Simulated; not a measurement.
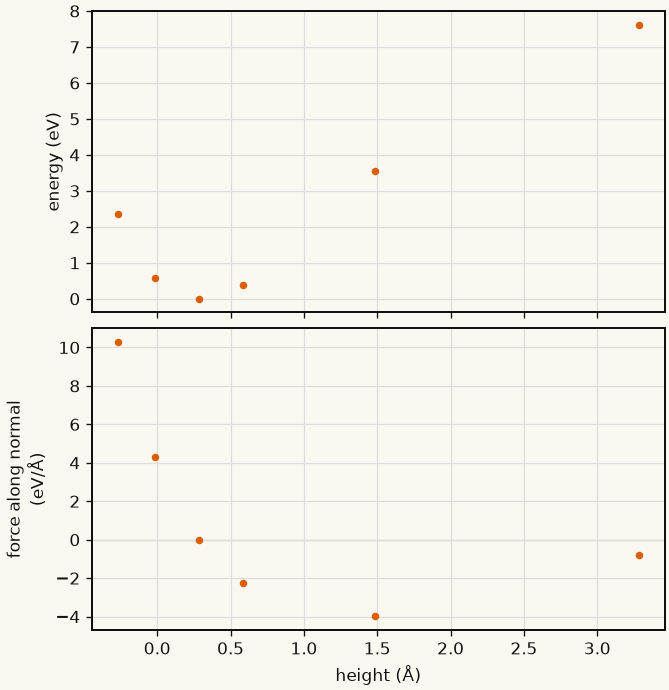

The figure shows the energy and force along normal against height for C lifted off a slab of content Ta₆.

Structure:
```yaml
crystal:
  lattice:
    - [2.95260, 0.00000, 0.00000]
    - [0.00000, 4.17560, 0.00000]
    - [0.00000, 0.00000, 26.38150]
  atoms:
    - { symbol: Ta, position: [0.50000, 0.50000, 0.32220] }
    - { symbol: Ta, position: [0.00000, 0.00000, 0.37816] }
    - { symbol: Ta, position: [0.50000, 0.50000, 0.43411] }
    - { symbol: Ta, position: [0.00000, 0.00000, 0.48948] }
    - { symbol: Ta, position: [0.50000, 0.50000, 0.54941] }
    - { symbol: Ta, position: [0.00000, 0.00000, 0.59566] }
    - { symbol: C, position: [0.00000, 0.50000, 0.60638] }
```

Method: energy and normal force of an adatom against its height over the highest atom of the given rigid slab, above the lowest point of a coarse grid of places, energies count from that point, plane waves with PAW datasets, Γ-centred k mesh. Level: PBEsol, no spin polarisation.

wave cutoff 420 eV; k mesh 10×7×1; occupations Gaussian; smearing width 0.1 eV; boundary dipole corrected; adsorbate C.

The points at height 0.983 Å and 2.283 Å are left out of the plot. What values does the calculation give there?

```csv
height (Å),energy (eV),force along normal (eV/Å)
0.983,1.607,-3.6
2.283,6.173,-2.3
```

Note: without spin the lifted atom lies too high; xc potential rough in thin density.

Wall time of the runs with 7 atoms in the input: PBEsol single point (7 runs), 19 to 31 s each; PBEsol relaxation, 3.7 min. They ran on 2 threads of Arm Neoverse V2. Launch command: `dft run input.yaml --threads 2 --pin off --max-ram 5120MiB --backend cpu --events-out ev --progress --plain --runs-dir out`. This isn't a like-for-like benchmark. The hosts were shared, so the times are rough. The program was a development build.
